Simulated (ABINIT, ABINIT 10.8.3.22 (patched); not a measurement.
# How slowly RPA converges: BN (Qingsongite)

How does the RPA correlation energy of BN (Qingsongite) approach its basis limit?

Main program and level: ABINIT 10.8.3.22 (patched build); LDA and many-body steps on it, plane waves.

### 1. Starting point

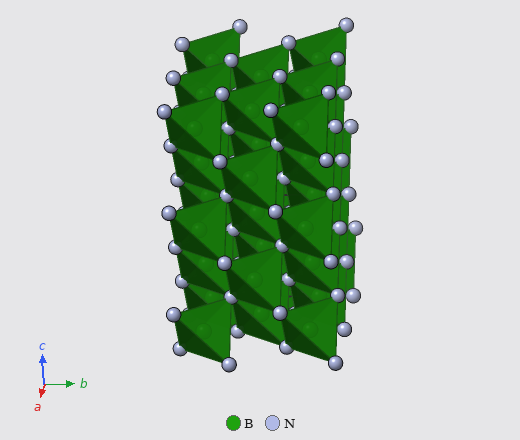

The cell as given, slightly off an axis (boron green, nitrogen light blue). 2×1×2 cells are drawn. This picture shows the conventional cell, with its axes. Some periodic images of atoms are drawn too.

The cell and positions come from the Crystallography Open Database and are kept as given unless a step says otherwise.

### 2. Empty states on the mesh, 6×6×6 mesh, 120 bands

This step: ABINIT 10.8.3.22 (patched build); DFT, LDA, plane waves, norm-conserving pseudopotentials.

The sums over transitions need many empty states on a uniform mesh; this step solves for them.

run.abi

```
acell 3*1.0 Angstrom
rprim 
  -0.000000000000 1.807500000000 1.807500000000
  1.807500000000 0.000000000000 1.807500000000
  1.807500000000 1.807500000000 -0.000000000000
ntypat 2
znucl 5 7
natom 2
typat 1 2
xred 
  0.000000000000 0.000000000000 0.000000000000
  0.250000000000 0.250000000000 0.250000000000
pp_dirpath "pseudos"
pseudos "B.upf, N.upf"
ecut 36
ngkpt 6 6 6
nshiftk 1
shiftk 0 0 0
kptopt 1
chksymbreak 0
iscf -2
irdden 1
istwfk *1
nband 120
nbdbuf 10
tolwfr 1e-09
nstep 60
prtvol 0
indata_prefix "in"
outdata_prefix "out"
tmpdata_prefix "tmp"
```

The run is started by

```sh
> abinit run.abi > log
```

Numbers of over 12 decimals in the logs are rounded to 6 here.

Log:

```text
.Version 10.8.3.22 of ABINIT. v10.8.2 released Aug 2026.

 Symmetries : space group F-4 3 m (#216); Bravais cF (face-center cubic)
[... echo of the input left out ...]
== DATASET  1 ==================================================================
-   mpi_nproc: 1, omp_nthreads: -1 (-1 if OMP is not activated)

--- !DatasetInfo
iteration_state: {dtset: 1, }
dimensions: {natom: 2, nkpt: 16, mband: 120, nsppol: 1, nspinor: 1, nspden: 1, mpw: 869, }
cutoff_energies: {ecut:  36.0, pawecutdg:  -1.0, }
electrons: {nelect:   8.00000000E+00, charge:   0.00000000E+00, occopt:   1.00000000E+00, tsmear:   1.00000000E-02, }

 Real(R)+Recip(G) space primitive vectors, cartesian coordinates (Bohr,Bohr^-1):
 R(1)=  0.0000000  3.4156800  3.4156800  G(1)= -0.1463837  0.1463837  0.1463837
 R(2)=  3.4156800  0.0000000  3.4156800  G(2)=  0.1463837 -0.1463837  0.1463837
 R(3)=  3.4156800  3.4156800  0.0000000  G(3)=  0.1463837  0.1463837 -0.1463837
 Unit cell volume ucvol=  7.9700586E+01 bohr^3
 Angles (23,13,12)=  6.00000000E+01  6.00000000E+01  6.00000000E+01 degrees

 getcut: wavevector=  0.0000  0.0000  0.0000  ngfft=  30  30  30
         ecut(hartree)=     36.000   => boxcut(ratio)=   2.30194

 getcut : COMMENT -
  Note that boxcut > 2.2 ; recall that boxcut=Gcut(box)/Gcut(sphere) = 2
  is sufficient for exact treatment of convolution.
  Such a large boxcut is a waste : you could raise ecut
  e.g. ecut=   47.690509 Hartrees makes boxcut=2

--- Pseudopotential description ------------------------------------------------
- B Generated using ONCVPSP code by D. R. Hamann
-  5.00000   3.00000  180309                  znucl, zion, pspdat
12 -1012 1 -1 1498                            pspcod,pspxc,lmax,lloc,mmax
     nproj     2     2
  pspatm : epsatm=    3.19369156
         --- l  ekb(1:nproj) -->
             0    8.437831    1.245441
             1   -3.670611   -0.766497
 pspatm: atomic psp has been read  and splines computed

- N Generated using ONCVPSP code by D. R. Hamann
-  7.00000   5.00000  180309                  znucl, zion, pspdat
12 -1012 1 -1 1058                            pspcod,pspxc,lmax,lloc,mmax
     nproj     2     2
  pspatm : epsatm=    5.30777321
         --- l  ekb(1:nproj) -->
             0    7.408032    0.617798
[...]
pspatm: atomic psp has been read  and splines computed

--------------------------------------------------------------------------------

================================================================================
 prteigrs : about to open file out_EIG
 Non-SCF case, kpt    1 (  0.00000  0.00000  0.00000), residuals and eigenvalues=
  1.66E-10  2.58E-10  2.69E-10  3.71E-10  1.79E-10  1.40E-10  6.54E-10  1.29E-10
  1.97E-10  9.21E-11  4.09E-10  8.75E-11  1.31E-10  7.52E-10  4.80E-10  4.23E-10
  1.77E-10  6.78E-10  1.71E-10  2.56E-10  8.26E-10  3.39E-10  8.33E-10  4.52E-11
[...]
-4.4300E-01  2.9421E-01  2.9421E-01  2.9421E-01  6.1568E-01  6.1568E-01
  6.1568E-01  6.7793E-01  1.1937E+00  1.3294E+00  1.3294E+00  1.3316E+00
  1.3316E+00  1.3316E+00  1.5911E+00  2.0094E+00  2.0094E+00  2.0094E+00
[...]
8.2092E+00  8.2092E+00  8.2122E+00  8.2122E+00  8.8713E+00  8.8713E+00
  8.8713E+00  9.1577E+00  9.4313E+00  9.4314E+00  9.4317E+00  9.5540E+00
 prteigrs : prtvol=0 or 1, do not print more k-points.

--- !ResultsGS
iteration_state: {dtset: 1, }
comment   : Summary of ground state results
lattice_vectors:
- [ -0.0000000,   3.4156800,   3.4156800, ]
- [  3.4156800,   0.0000000,   3.4156800, ]
- [  3.4156800,   3.4156800,  -0.0000000, ]
lattice_lengths: [   4.83050,    4.83050,    4.83050, ]
lattice_angles: [ 60.000,  60.000,  60.000, ] # degrees, (23, 13, 12)
lattice_volume:   7.9700586E+01
convergence: {deltae:  0.000E+00, res2:  0.000E+00, residm:  9.999E-10, diffor:  0.000E+00, }
etotal    :  -1.34252798E+01
entropy   :   0.00000000E+00
fermie    :   2.94210603E-01
cartesian_stress_tensor: null
pressure_GPa: null
xred      :
- [  0.0000E+00,   0.0000E+00,   0.0000E+00,  B]
- [  2.5000E-01,   2.5000E-01,   2.5000E-01,  N]
cartesian_forces: null
force_length_stats: {min: null, max: null, mean: null, }

 Integrated electronic density in atomic spheres:
 ------------------------------------------------
 Atom  Sphere_radius  Integrated_density
[...]
================================================================================

 ----iterations are completed or convergence reached----

 Mean square residual over all n,k,spin=   31.554E-11; max=  99.990E-11
 reduced coordinates (array xred) for    2 atoms
       0.000000000000      0.000000000000      0.000000000000
       0.250000000000      0.250000000000      0.250000000000

 cartesian coordinates (angstrom) at end:
    1      0.000000     0.000000     0.000000
    2      0.903750     0.903750     0.903750
 length scales=  1.889726125908  1.889726125908  1.889726125908 bohr
              =  1.000000000000  1.000000000000  1.000000000000 angstroms
 prteigrs : about to open file out_EIG
 Eigenvalues (hartree) for nkpt=  16  k points:
 kpt#   1, nband=120, wtk=  0.00463, kpt=  0.0000  0.0000  0.0000 (reduced coord)
[...]
8.13448    8.13448    8.19792    8.20916    8.20916    8.20916    8.21218    8.21218
   8.87134    8.87134    8.87134    9.15772    9.43128    9.43137    9.43171    9.55399
 prteigrs : prtvol=0 or 1, do not print more k-points.

== END DATASET(S) ==============================================================
================================================================================

 -outvars: echo values of variables after computation  --------
            nband         120
             nkpt          16
          spgroup         216
 [... the other variables as echoed above ...]

 Calculation completed.
```

The job ended after 33 s (1 MPI rank of Arm Neoverse V1, shared host; peak memory 0.08 GiB).

This step gave:

| Property | Result |
| --- | --- |
| gap | 4.420 eV |
| k of the valence top | 0, 0, 0 |
| k of the conduction bottom | 0.5, 0.5, 0 |
| least direct gap | 8.748 eV |
| k points computed | 16 |
| lowest point of the top converged band, above the valence top | 215.3768 eV |

On this mesh the gap is 4.420 eV.

The density comes from a self-consistent run that is not shown.

### 3. RPA energy: 6×6×6 mesh, 21 bands, screening to 89.8 eV

The RPA dielectric matrix is built and inverted for each q.

This step: RPA screening on LDA, plane waves, norm-conserving pseudopotentials.

Changes to run.abi since step 2:

```diff
@@ -20,10 +20,15 @@
 chksymbreak 0
-iscf -2
-irdden 1
 istwfk *1
-nband 120
-nbdbuf 10
-tolwfr 1e-09
-nstep 60
-prtvol 0
+occopt 1
+irdwfk 1
+optdriver 3
+nband 21
+ecuteps 3.3
+inclvkb 2
+awtr 1
+symchi 1
+gwcalctyp 1
+nfreqre 0
+nfreqim 8
+gwrpacorr 1
 indata_prefix "in"
```

The run is started by

```sh
> abinit run.abi > log
```

Log:

```text
.Version 10.8.3.22 of ABINIT. v10.8.2 released Aug 2026.

 Symmetries : space group F-4 3 m (#216); Bravais cF (face-center cubic)
[... echo of the input left out ...]
== DATASET  1 ==================================================================
-   mpi_nproc: 1, omp_nthreads: -1 (-1 if OMP is not activated)

--- !DatasetInfo
iteration_state: {dtset: 1, }
dimensions: {natom: 2, nkpt: 16, mband: 21, nsppol: 1, nspinor: 1, nspden: 1, mpw: 869, }
cutoff_energies: {ecut:  36.0, pawecutdg:  -1.0, }
electrons: {nelect:   8.00000000E+00, charge:   0.00000000E+00, occopt:   1.00000000E+00, tsmear:   1.00000000E-02, }

 SCREENING: Calculation of the susceptibility and dielectric matrices

 Based on a program developped by R.W. Godby, V. Olevano, G. Onida, and L. Reining.
 Incorporated in ABINIT by V. Olevano, G.-M. Rignanese, and M. Torrent.
.Using double precision arithmetic ; gwpc =  8

[... cell and pseudopotentials left out ...]
--------------------------------------------------------------------------------

 ==== K-mesh for the wavefunctions ====
 Number of points in the irreducible wedge :    16
[... list of points left out ...]
 Together with 24 symmetry operations and time-reversal symmetry
 yields   216 points in the full Brillouin Zone.

 ==== Q-mesh for the screening function ====
 Number of points in the irreducible wedge :    16
[... list of points left out ...]
 Together with 24 symmetry operations and time-reversal symmetry
 yields   216 points in the full Brillouin Zone.

 setmesh: FFT mesh size selected  =    15x   15x   15
          total number of points  =         3375

 vcoul_init : cutoff-mode = AUXILIARY_FUNCTION
 q-points for optical limit:   1
     1)      0.000010    0.000020    0.000030

- screening: taking advantage of time-reversal symmetry
- Maximum band index for partially occupied states nbvw = 4
- Remaining bands to be divided among processors   nbcw = 17
- Number of bands treated by each node ~17

 Number of electrons calculated from density =    8.0000; Expected =    8.0000
 average of density, n =  0.100376
 r_s =    1.3348
 omega_plasma =   30.5612 [eV]

 calculating chi0 at frequencies [eV] :
  1    0.000000E+00    0.000000E+00
  2    0.000000E+00    1.343289E+03
  3    0.000000E+00    2.404413E+02
[...]
8    0.000000E+00    3.079585E+00
  9    0.000000E+00    5.512287E-01

--------------------------------------------------------------------------------
  q-point number  1        q = ( 0.000000, 0.000000, 0.000000) [r.l.u.]
--------------------------------------------------------------------------------
[... chi0 elements left out ...]
  [... further frequencies ...]

 For q-point:  0.000010 0.000020 0.000030
  dielectric constant =   4.6030
  dielectric constant without local fields =   4.7809

  Average fulfillment of the sum rule on Im[epsilon] for q-point    1 :     52.10  [%]
[... wings left out ...]
  q-point number  2        q = ( 0.166667, 0.000000, 0.000000) [r.l.u.]
--------------------------------------------------------------------------------
[... chi0 elements left out ...]
  [... further frequencies ...]

  Average fulfillment of the sum rule on Im[epsilon] for q-point    2 :     85.00  [%]

 [... 14 further q-points ...]
```

It took 5.2 s on 1 MPI rank; peak memory 0.09 GiB.

Numbers from this step:

```
ε∞ with local fields, on this mesh, along the program's q direction : 4.603
the same without local fields                                       : 4.781
plasma frequency                                                    : 30.56 eV
plane waves in the screening matrix                                 : 15
RPA correlation energy                                              : -7.156 eV
```

Local fields lower ε∞ by 4 %. On a Γ-centred mesh this coarse the value itself is usually too large, while a short band sum pulls it down.

### 4. RPA energy: 6×6×6 mesh, 41 bands, screening to 149.7 eV

Changes to run.abi since step 3:

```diff
@@ -24,4 +24,4 @@
 optdriver 3
-nband 21
-ecuteps 3.3
+nband 41
+ecuteps 5.5
 inclvkb 2
```

The run is started by

```sh
> abinit run.abi > log
```

Log:

```text
.Version 10.8.3.22 of ABINIT. v10.8.2 released Aug 2026.

 Symmetries : space group F-4 3 m (#216); Bravais cF (face-center cubic)
[... echo of the input left out ...]
== DATASET  1 ==================================================================
-   mpi_nproc: 1, omp_nthreads: -1 (-1 if OMP is not activated)

--- !DatasetInfo
iteration_state: {dtset: 1, }
dimensions: {natom: 2, nkpt: 16, mband: 41, nsppol: 1, nspinor: 1, nspden: 1, mpw: 869, }
cutoff_energies: {ecut:  36.0, pawecutdg:  -1.0, }
electrons: {nelect:   8.00000000E+00, charge:   0.00000000E+00, occopt:   1.00000000E+00, tsmear:   1.00000000E-02, }

 SCREENING: Calculation of the susceptibility and dielectric matrices

 Based on a program developped by R.W. Godby, V. Olevano, G. Onida, and L. Reining.
 Incorporated in ABINIT by V. Olevano, G.-M. Rignanese, and M. Torrent.
.Using double precision arithmetic ; gwpc =  8

[... cell and pseudopotentials left out ...]
--------------------------------------------------------------------------------

 ==== K-mesh for the wavefunctions ====
 Number of points in the irreducible wedge :    16
[...]
- Number of bands treated by each node ~37

 Number of electrons calculated from density =    8.0000; Expected =    8.0000
 average of density, n =  0.100376
 r_s =    1.3348
 omega_plasma =   30.5612 [eV]

 calculating chi0 at frequencies [eV] :
  1    0.000000E+00    0.000000E+00
  2    0.000000E+00    1.343289E+03
  3    0.000000E+00    2.404413E+02
[...]
8    0.000000E+00    3.079585E+00
  9    0.000000E+00    5.512287E-01

--------------------------------------------------------------------------------
  q-point number  1        q = ( 0.000000, 0.000000, 0.000000) [r.l.u.]
--------------------------------------------------------------------------------
[... chi0 elements left out ...]
  [... further frequencies ...]

 For q-point:  0.000010 0.000020 0.000030
  dielectric constant =   4.4449
  dielectric constant without local fields =   4.7894

  Average fulfillment of the sum rule on Im[epsilon] for q-point    1 :     76.70  [%]
[... wings left out ...]
  q-point number  2        q = ( 0.166667, 0.000000, 0.000000) [r.l.u.]
--------------------------------------------------------------------------------
[... chi0 elements left out ...]
  [... further frequencies ...]

  Average fulfillment of the sum rule on Im[epsilon] for q-point    2 :     92.84  [%]

 [... 14 further q-points ...]
```

The job ended after 23 s (1 MPI rank; peak memory 0.12 GiB).

This step gave:

```
ε∞ with local fields, on this mesh, along the program's q direction : 4.445
the same without local fields                                       : 4.789
plasma frequency                                                    : 30.56 eV
plane waves in the screening matrix                                 : 59
RPA correlation energy                                              : -10.64 eV
```

### 5. RPA energy: 6×6×6 mesh, 72 bands, screening to 225.9 eV

Changes to run.abi since step 4:

```diff
@@ -24,4 +24,4 @@
 optdriver 3
-nband 41
-ecuteps 5.5
+nband 72
+ecuteps 8.3
 inclvkb 2
```

The run is started by

```sh
> abinit run.abi > log
```

Log:

```text
.Version 10.8.3.22 of ABINIT. v10.8.2 released Aug 2026.

 Symmetries : space group F-4 3 m (#216); Bravais cF (face-center cubic)
[... echo of the input left out ...]
== DATASET  1 ==================================================================
-   mpi_nproc: 1, omp_nthreads: -1 (-1 if OMP is not activated)

--- !DatasetInfo
iteration_state: {dtset: 1, }
dimensions: {natom: 2, nkpt: 16, mband: 72, nsppol: 1, nspinor: 1, nspden: 1, mpw: 869, }
cutoff_energies: {ecut:  36.0, pawecutdg:  -1.0, }
[...]
[... chi0 elements left out ...]
  [... further frequencies ...]

 For q-point:  0.000010 0.000020 0.000030
  dielectric constant =   4.4429
  dielectric constant without local fields =   4.7910

  Average fulfillment of the sum rule on Im[epsilon] for q-point    1 :     89.08  [%]
[... wings left out ...]
  q-point number  2        q = ( 0.166667, 0.000000, 0.000000) [r.l.u.]
--------------------------------------------------------------------------------
[... chi0 elements left out ...]
  [... further frequencies ...]

  Average fulfillment of the sum rule on Im[epsilon] for q-point    2 :     97.46  [%]

 [... 14 further q-points ...]
```

Elapsed: 66 s, on 1 MPI rank; peak memory 0.21 GiB.

Numbers from this step:

```
ε∞ with local fields, on this mesh, along the program's q direction : 4.443
the same without local fields                                       : 4.791
plasma frequency                                                    : 30.56 eV
plane waves in the screening matrix                                 : 89
RPA correlation energy                                              : -11.86 eV
```

### 6. RPA energy: 6×6×6 mesh, 110 bands, screening to 299.3 eV

Changes to run.abi since step 5:

```diff
@@ -24,4 +24,4 @@
 optdriver 3
-nband 72
-ecuteps 8.3
+nband 110
+ecuteps 11
 inclvkb 2
```

The run is started by

```sh
> abinit run.abi > log
```

Log:

```text
.Version 10.8.3.22 of ABINIT. v10.8.2 released Aug 2026.

 Symmetries : space group F-4 3 m (#216); Bravais cF (face-center cubic)
[... echo of the input left out ...]
== DATASET  1 ==================================================================
-   mpi_nproc: 1, omp_nthreads: -1 (-1 if OMP is not activated)

--- !DatasetInfo
iteration_state: {dtset: 1, }
dimensions: {natom: 2, nkpt: 16, mband: 110, nsppol: 1, nspinor: 1, nspden: 1, mpw: 869, }
cutoff_energies: {ecut:  36.0, pawecutdg:  -1.0, }
[...]
[... chi0 elements left out ...]
  [... further frequencies ...]

 For q-point:  0.000010 0.000020 0.000030
  dielectric constant =   4.4379
  dielectric constant without local fields =   4.7913

  Average fulfillment of the sum rule on Im[epsilon] for q-point    1 :     94.66  [%]
[... wings left out ...]
  q-point number  2        q = ( 0.166667, 0.000000, 0.000000) [r.l.u.]
--------------------------------------------------------------------------------
[... chi0 elements left out ...]
  [... further frequencies ...]

  Average fulfillment of the sum rule on Im[epsilon] for q-point    2 :     99.52  [%]

 [... 14 further q-points ...]
```

Wall time 2.8 min (1 MPI rank); peak memory 0.3 GiB.

Numbers from this step:

* ε∞ with local fields, on this mesh, along the program's q direction: 4.438
* the same without local fields: 4.791
* plasma frequency: 30.56 eV
* plane waves in the screening matrix: 137
* RPA correlation energy: -12.64 eV

### 7. RPA energy: 6×6×6 mesh, 41 bands, screening to 136.1 eV, 14 frequencies

Changes to run.abi since step 6:

```diff
@@ -24,4 +24,4 @@
 optdriver 3
-nband 110
-ecuteps 11
+nband 41
+ecuteps 5
 inclvkb 2
@@ -31,3 +31,3 @@
 nfreqre 0
-nfreqim 8
+nfreqim 14
 gwrpacorr 1
```

The run is started by

```sh
> abinit run.abi > log
```

Log:

```text
.Version 10.8.3.22 of ABINIT. v10.8.2 released Aug 2026.

 Symmetries : space group F-4 3 m (#216); Bravais cF (face-center cubic)
[... echo of the input left out ...]
== DATASET  1 ==================================================================
-   mpi_nproc: 1, omp_nthreads: -1 (-1 if OMP is not activated)

--- !DatasetInfo
iteration_state: {dtset: 1, }
dimensions: {natom: 2, nkpt: 16, mband: 41, nsppol: 1, nspinor: 1, nspden: 1, mpw: 869, }
cutoff_energies: {ecut:  36.0, pawecutdg:  -1.0, }
[...]
[... chi0 elements left out ...]
  [... further frequencies ...]

 For q-point:  0.000010 0.000020 0.000030
  dielectric constant =   4.4711
  dielectric constant without local fields =   4.7894

  Average fulfillment of the sum rule on Im[epsilon] for q-point    1 :     77.74  [%]
[... wings left out ...]
  q-point number  2        q = ( 0.166667, 0.000000, 0.000000) [r.l.u.]
--------------------------------------------------------------------------------
[... chi0 elements left out ...]
  [... further frequencies ...]

  Average fulfillment of the sum rule on Im[epsilon] for q-point    2 :     93.02  [%]

 [... 14 further q-points ...]
```

Wall time 26 s (1 MPI rank); peak memory 0.12 GiB.

Numbers from this step:

```yaml
eps_infinity_with_local_fields_on_this_mesh_along_the_program_s_q_direction: 4.471
the_same_without_local_fields: 4.789
plasma_frequency: 30.56 eV
plane_waves_in_the_screening_matrix: 51
rpa_correlation_energy: -10.37 eV
```

### 8. The rungs together

Times are wall times on 1 MPI rank of Arm Neoverse V1, shared host, good to a factor of about two.

```csv
bands,cutoff (eV),plane waves,frequencies,E_c (eV/atom),time
21,89.8,15,8,-3.578,5.2 s
41,149.7,59,8,-5.321,23 s
72,225.9,89,8,-5.931,66 s
110,299.3,137,8,-6.319,2.8 min
41,136.1,51,14,-5.186,26 s
```

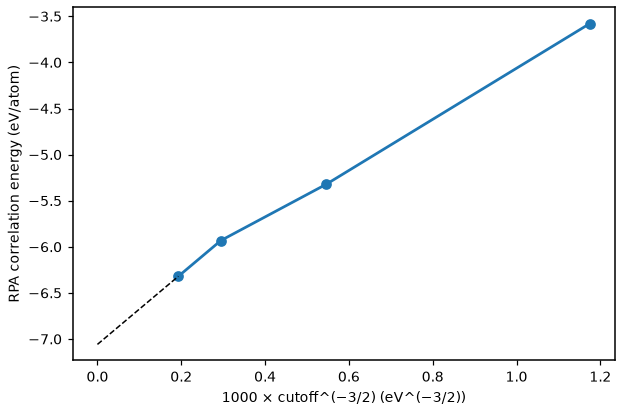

Correlation energy against the cutoff to the power −3/2; dashed, the line to the limit.

### 9. What came out

| Quantity | Value |
| --- | --- |
| 6×6×6 mesh, 21 bands, screening to 89.8 eV | -3.578 eV/atom |
| 6×6×6 mesh, 41 bands, screening to 149.7 eV | -5.321 eV/atom |
| 6×6×6 mesh, 72 bands, screening to 225.9 eV | -5.931 eV/atom |
| 6×6×6 mesh, 110 bands, screening to 299.3 eV | -6.319 eV/atom |
| limit by the two highest rungs | -7.06 eV/atom |

Rows off the diagonal of bands and cutoff are checks and stay out of the ladder. The energy is still falling: −0.388 eV/atom over the last rung. A line in cutoff^(−3/2) puts the limit near -7.06 eV/atom, 12 % beyond the top rung; the pair below gives -6.65, so the estimate is rough. The value holds the valence electrons of these pseudopotentials alone, on one mesh; differences between structures converge far faster than the total.

[Paths, hosts, dates, memory and timing lines, banners, echoed tables and standing remarks are left out of the program output.]

[Logs are printed without paths, hosts, clocks, repeated set-up lines and the standing remarks that a program may print on its own settings, such as how far it seeks lower states.]

[Runs of the session that timed out or met a known fault of the program may be left out.]

[Hosts, paths, dates, database ids (printed as entryN), source tags and the programs' standing remarks are cut or masked in the printed files.]

[G0W0 gaps are taken among the corrected bands and points alone; a level outside them can change the order at an edge.]

[Where the unnamed code stands beside ABINIT at settings called matched, ABINIT's density can come from a denser mesh and the files from another edition; pairs whose starting gaps differed by over 0.03 eV were left out, so agreement reads better than it is.]
